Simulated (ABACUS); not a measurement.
Band-structure run, with input and output: Li

- system: Li (Im-3m, 1 atom in the cell)
- method: Kohn-Sham DFT of a periodic cell, LDA, PseudoDojo NC SR 0.4.1 LDA stringent, no spin polarisation (ABACUS 3.10.1)

The structure derives from an entry of the Crystallography Open Database. It belongs to a series of runs on one base structure; here: bands on the converged density.

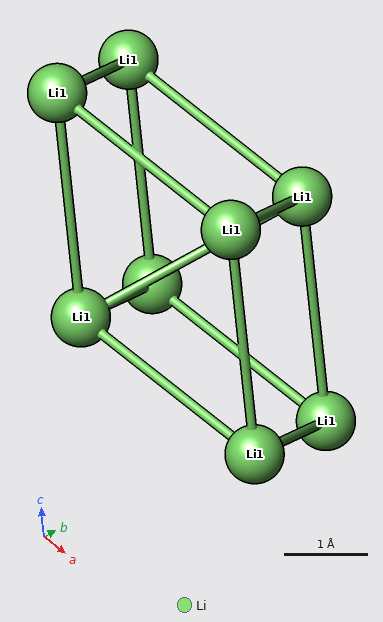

*The structure (ball-and-stick view of the cell of the calculation, seen slightly off an axis; atoms are numbered from 1 in the order of the input).*

Near neighbours in the crystal (not all of them lie inside the picture): Li has 8 Li at 3.04 Å.

The input
```
INPUT_PARAMETERS
suffix              Li
calculation         nscf
basis_type          lcao
pseudo_dir          ./
orbital_dir         ./
symmetry            -1
dft_functional      pz
ecutwfc             100.0
pseudo_rcut         10
nspin               1
nbands              6
ks_solver           genelpa
smearing_method     fd
smearing_sigma      0.00367493
scf_thr             1e-07
scf_nmax            100
mixing_type         broyden
mixing_beta         0.7
init_chg            file
out_band            1
```

File STRU
```
ATOMIC_SPECIES
Li 6.9400 Li.upf

NUMERICAL_ORBITAL
Li_confined-atom_8au_3s1p.orb

LATTICE_CONSTANT
1.8897261246

LATTICE_VECTORS
-1.7546500000 1.7546500000 1.7546500000
1.7546500000 -1.7546500000 1.7546500000
1.7546500000 1.7546500000 -1.7546500000

ATOMIC_POSITIONS
Direct

Li
0.0
1
0.0000000000 0.0000000000 0.0000000000 1 1 1
```

File KPT
```
K_POINTS
8
Line
0.00000000 0.00000000 0.00000000 10 // G
0.50000000 -0.50000000 0.50000000 10 // H
0.00000000 0.00000000 0.50000000 10 // N
0.00000000 0.00000000 0.00000000 10 // G
0.25000000 0.25000000 0.25000000 10 // P
0.50000000 -0.50000000 0.50000000 1 // H
0.25000000 0.25000000 0.25000000 10 // P
0.00000000 0.00000000 0.50000000 1 // N
```

Hardware: 4 threads of Intel Xeon @ 2.50GHz (Skylake/Cascade Lake), 16 GiB of memory available, shared host.

Command:
```bash
OMP_NUM_THREADS=1 mpirun -np 4 abacus > log
```

The program's output
```
ABACUS v3.10.1

               Atomic-orbital Based Ab-initio Computation at UStc

 ------------------------------------------------------------------------------------

 READING GENERAL INFORMATION
                           global_out_dir = OUT.Li/
                           global_in_card = INPUT
                               pseudo_dir = ./
                              orbital_dir = ./
                                    DSIZE = 4
                                    GSIZE = 1

 READING UNITCELL INFORMATION
                                    ntype = 1
                  lattice constant (Bohr) = 1.88973
              lattice constant (Angstrom) = 1

 READING ATOM TYPE 1
                               atom label = Li
                      L=0, number of zeta = 3
                      L=1, number of zeta = 1
             number of atom for this type = 1

                        TOTAL ATOM NUMBER = 1
DIRECT COORDINATES
    atom                   x                   y                   z     mag                  vx                  vy                  vz
taud_Li1            0.0000000000        0.0000000000        0.0000000000  0.0000        0.0000000000        0.0000000000        0.0000000000

                          Volume (Bohr^3) = 145.824
                             Volume (A^3) = 21.6088

 Lattice vectors: (Cartesian coordinate: in unit of a_0)
             -1.75465            +1.75465            +1.75465
             +1.75465            -1.75465            +1.75465
             +1.75465            +1.75465            -1.75465
 Reciprocal vectors: (Cartesian coordinate: in unit of 2 pi/a_0)
                   +0           +0.284957           +0.284957
            +0.284957                  +0           +0.284957
            +0.284957           +0.284957                  +0
 The esolver type has been set to : ksdft_lcao

                PAO radial cut off (Bohr) = 10

 Read in pseudopotential file is Li.upf
                     pseudopotential type = NC
          exchange-correlation functional = SLAPWNOGXNOGC
                 nonlocal core correction = 0
                        valence electrons = 3
                                     lmax = 1
                           number of zeta = 2
                     number of projectors = 4
                           L of projector = 0
                           L of projector = 0
                           L of projector = 1
                           L of projector = 1
 XC functional updated to : pz
          exchange-correlation functional = PZ
     initial pseudo atomic orbital number = 2

 SETUP THE ELECTRONS NUMBER
            electron number of element Li = 3
      total electron number of element Li = 3
            AUTOSET number of electrons:  = 3
                           occupied bands = 2
                                   NLOCAL = 6
                                   NBANDS = 6
                                   NBANDS = 6
                                   NLOCAL = 6

%%%%%%%%%%%%%%%%%%%%%%%%%%%%%%%%%%%%%%%%%%%%%%%%%%%%%%%%%%%%%%%%%%%%%%%%%%%%%%%%%%%%%%%%%%%%%%%%%%%%%%%%%%
 Warning: the number of valence electrons in pseudopotential > 1 for Li: [He] 2s1
 Pseudopotentials with additional electrons can yield (more) accurate outcomes, but may be less efficient.
 If you're confident that your chosen pseudopotential is appropriate, you can safely ignore this warning.
%%%%%%%%%%%%%%%%%%%%%%%%%%%%%%%%%%%%%%%%%%%%%%%%%%%%%%%%%%%%%%%%%%%%%%%%%%%%%%%%%%%%%%%%%%%%%%%%%%%%%%%%%%

 SETUP THE PLANE WAVE BASIS
 energy cutoff for charge/potential (unit:Ry) = 400
            fft grid for charge/potential = [ 40, 40, 40 ]
                        fft grid division = [ 5, 5, 5 ]
        big fft grid for charge/potential = [ 8, 8, 8 ]
                                     nbxx = 128
                                     nrxx = 16000

 SETUP PLANE WAVES FOR CHARGE/POTENTIAL
                    number of plane waves = 19477
                         number of sticks = 981

 PARALLEL PW FOR CHARGE/POTENTIAL
     PROC   COLUMNS(POT)             PW
        1            245           4869
        2            245           4869
        3            246           4870
        4            245           4869
 --------------- sum -------------------
        4            981          19477
                            number of |g| = 202
                                  max |g| = 35.8906
                                  min |g| = 0.162401

----------- Double Check Mixing Parameters Begin ------------
mixing_type: broyden
mixing_beta: 0.7
mixing_gg0: 1
mixing_gg0_min: 0.1
mixing_ndim: 8
----------- Double Check Mixing Parameters End ------------

 SETUP K-POINTS
                                    nspin = 1
                                   nkstot = 62
K-POINTS DIRECT COORDINATES
 KPOINTS    DIRECT_X    DIRECT_Y    DIRECT_Z  WEIGHT
       1  0.00000000  0.00000000  0.00000000  1.0000
       2  0.05000000 -0.05000000  0.05000000  1.0000
       3  0.10000000 -0.10000000  0.10000000  1.0000
       4  0.15000000 -0.15000000  0.15000000  1.0000
       5  0.20000000 -0.20000000  0.20000000  1.0000
       6  0.25000000 -0.25000000  0.25000000  1.0000
       7  0.30000000 -0.30000000  0.30000000  1.0000
       8  0.35000000 -0.35000000  0.35000000  1.0000
       9  0.40000000 -0.40000000  0.40000000  1.0000
      10  0.45000000 -0.45000000  0.45000000  1.0000
      11  0.50000000 -0.50000000  0.50000000  1.0000
      12  0.45000000 -0.45000000  0.50000000  1.0000
      13  0.40000000 -0.40000000  0.50000000  1.0000
      14  0.35000000 -0.35000000  0.50000000  1.0000
      15  0.30000000 -0.30000000  0.50000000  1.0000
      16  0.25000000 -0.25000000  0.50000000  1.0000
      17  0.20000000 -0.20000000  0.50000000  1.0000
      18  0.15000000 -0.15000000  0.50000000  1.0000
      19  0.10000000 -0.10000000  0.50000000  1.0000
      20  0.05000000 -0.05000000  0.50000000  1.0000
      21  0.00000000  0.00000000  0.50000000  1.0000
      22  0.00000000  0.00000000  0.45000000  1.0000
      23  0.00000000  0.00000000  0.40000000  1.0000
      24  0.00000000  0.00000000  0.35000000  1.0000
      25  0.00000000  0.00000000  0.30000000  1.0000
      26  0.00000000  0.00000000  0.25000000  1.0000
      27  0.00000000  0.00000000  0.20000000  1.0000
      28  0.00000000  0.00000000  0.15000000  1.0000
      29  0.00000000  0.00000000  0.10000000  1.0000
      30  0.00000000  0.00000000  0.05000000  1.0000
[... 32 further k points ...]

           k-point number in this process = 62
       minimum distributed K point number = 62

[... K-POINTS CARTESIAN COORDINATES: 62 rows ...]

[... K-POINTS DIRECT COORDINATES: 62 rows ...]

 SETUP PLANE WAVES FOR WAVE FUNCTIONS
     energy cutoff for wavefunc (unit:Ry) = 100
              fft grid for wave functions = [ 40, 40, 40 ]
                    number of plane waves = 3151
                         number of sticks = 291

 PARALLEL PW FOR WAVE FUNCTIONS
     PROC   COLUMNS(POT)             PW
        1             72            788
        2             73            788
        3             73            787
        4             73            788
 --------------- sum -------------------
        4            291           3151

 SET NONLOCAL PSEUDOPOTENTIAL PROJECTORS
 max number of nonlocal projetors among all species is 4

 -------------------------------------------
 NONSELF-CONSISTENT
 -------------------------------------------

 SETUP SEARCHING RADIUS FOR PROGRAM TO SEARCH ADJACENT ATOMS
                  longest orb rcut (Bohr) = 8
   longest nonlocal projector rcut (Bohr) = 1.22
                     search radius (Bohr) = 18.4
              searching radius is (Bohr)) = 18.4
         searching radius unit is (Bohr)) = 1.89
                         PeriodicBoundary = 1
                        Radius(unit:lat0) = 9.76
                                   glayer = [ 5, 5, 5 ]
                             glayer_minus = [ 4, 4, 4 ]

Find the coordinate range of the input atom(unit:lat0).
                                  min_tau = [ -21.1, -21.1, -21.1 ]
                                  max_tau = [ 21.1, 21.1, 21.1 ]
                                BoxNumber = [ 9, 9, 9 ]

 SETUP EXTENDED REAL SPACE GRID FOR GRID INTEGRATION
                          real space grid = [ 40, 40, 40 ]
                 big cell numbers in grid = [ 8, 8, 8 ]
             meshcell numbers in big cell = [ 5, 5, 5 ]
                        extended fft grid = [ 14, 14, 14 ]
                dimension of extened grid = [ 37, 37, 37 ]
                            UnitCellTotal = 125
              Atom number in sub-FFT-grid = 1
    Local orbitals number in sub-FFT-grid = 6
                                ParaV.nnr = 1017
                                 init_chg = file
 try to read charge from file
 Read in the charge density: OUT.Li//Li-CHARGE-DENSITY.restart

 LCAO ALGORITHM --------------- ION=   1  ELEC=   1--------------------------------
[... levels at 62 k points of this process ...]

 Density error is 0.00000000000
----------------------------------------------------------
     Energy           Rydberg                 eV
----------------------------------------------------------
 E_KohnSham     -14.4415803643       -196.4877810801
 E_KS(sigma->0) -14.4415233651       -196.4870055655
 E_Harris       -14.4415803643       -196.4877810801
 E_band         -6.6759619850        -90.8311226277
 E_one_elec     -10.0979178719       -137.3892209941
 E_Hartree      3.8394544679         52.2384579744
 E_xc           -3.2440707930        -44.1378475002
 E_Ewald        -4.9389321688        -67.1976195311
 E_entropy(-TS) -0.0001139985        -0.0015510291
 E_descf        0.0000000000         0.0000000000
 E_exx          0.0000000000         0.0000000000
 E_Fermi        0.1010602730         1.3749955540
----------------------------------------------------------

 charge density convergence is achieved
 final etot is -196.48778108 eV
 EFERMI = 1.3749955540 eV

 STATE ENERGY(eV) AND OCCUPATIONS    NSPIN == 1
 1/62 kpoint (Cartesian) = 0.0000 0.0000 0.0000 (614 pws)
       1       -44.9721      0.0322581
       2       -2.78688      0.0322581
       3        14.6435        0.00000
       4        14.6435        0.00000
       5        14.6435        0.00000
       6        33.8964        0.00000

 2/62 kpoint (Cartesian) = 0.0000 0.028496 0.0000 (608 pws)
       1       -44.9710      0.0322581
       2       -2.69429      0.0322581
       3        14.3471        0.00000
       4        14.3471        0.00000
       5        14.5059        0.00000
       6        33.6562        0.00000

 3/62 kpoint (Cartesian) = 0.0000 0.056991 0.0000 (606 pws)
       1       -44.9682      0.0322581
       2       -2.41699      0.0322581
       3        13.5063        0.00000
       4        13.5063        0.00000
       5        14.1654        0.00000
       6        32.8311        0.00000

 4/62 kpoint (Cartesian) = 0.0000 0.085487 0.0000 (604 pws)
       1       -44.9641      0.0322581
       2       -1.95382      0.0322581
       3        12.2670        0.00000
       4        12.2670        0.00000
       5        13.7755        0.00000
       6        31.3323        0.00000

 5/62 kpoint (Cartesian) = 0.0000 0.11398 0.0000 (605 pws)
       1       -44.9594      0.0322581
       2       -1.30019      0.0322581
       3        10.8442    1.81952e-84
       4        10.8442    1.81952e-84
       5        13.4697        0.00000
       6        29.3055        0.00000

 6/62 kpoint (Cartesian) = 0.0000 0.14248 0.0000 (604 pws)
       1       -44.9546      0.0322581
       2      -0.448739      0.0322581
       3        9.44973    2.35698e-72
       4        9.44973    2.35698e-72
       5        13.3188        0.00000
       6        27.0713        0.00000

[... levels at 56 further k points ...]

 --------------------------------------------
 !FINAL_ETOT_IS -196.4877810800508 eV
 --------------------------------------------

 Output bands in file: OUT.Li/BANDS_1.dat
```

Standard output
```
ABACUS v3.10.1,Total thread number: 4,Local thread limit: 96

               Atomic-orbital Based Ab-initio Computation at UStc

 dft_functional readin is: pz
 dft_functional in pseudopot file is: SLAPWNOGXNOGC
 Please make sure this is what you need

%%%%%%%%%%%%%%%%%%%%%%%%%%%%%%%%%%%%%%%%%%%%%%%%%%%%%%%%%%%%%%%%%%%%%%%%%%%%%%%%%%%%%%%%%%%%%%%%%%%%%%%%%
 Warning: the number of valence electrons in pseudopotential > 1 for Li: [He] 2s1
 Pseudopotentials with additional electrons can yield (more) accurate outcomes, but may be less efficient.
 If you're confident that your chosen pseudopotential is appropriate, you can safely ignore this warning.
%%%%%%%%%%%%%%%%%%%%%%%%%%%%%%%%%%%%%%%%%%%%%%%%%%%%%%%%%%%%%%%%%%%%%%%%%%%%%%%%%%%%%%%%%%%%%%%%%%%%%%%%%

 UNIFORM GRID DIM        : 40 * 40 * 40
 UNIFORM GRID DIM(BIG)   : 8 * 8 * 8
 ---------------------------------------------------------
 ---------------------------------------------------------
 SPIN    KPOINTS         PROCESSORS  THREADS     NBASE
 1       62              4           4           6
 ---------------------------------------------------------
 Use Systematically Improvable Atomic bases
 ---------------------------------------------------------
 ELEMENT ORBITALS        NBASE       NATOM       XC
 Li      3s1p-8au        6           1
 ---------------------------------------------------------
 Initial plane wave basis and FFT box
 ---------------------------------------------------------
 -------------------------------------------
 NONSELF-CONSISTENT :
 -------------------------------------------
 START CHARGE      : file
 ITER       ETOT/eV          EDIFF/eV         DRHO     TIME/s
 GE1     -1.96487781e+02   0.00000000e+00   0.0000e+00   0.14
```

Summary

```csv
quantity,value
outcome,converged
space group (tolerance 0.01 Å),Im-3m (229)
electrons treated,3
Fermi energy of the self-consistent step,0.700 eV
wall time,0.53 s (CPU time 1.8 s)
peak memory,0.36 GiB
```

Notes

Points of doubt noted for this run: home made orbitals.
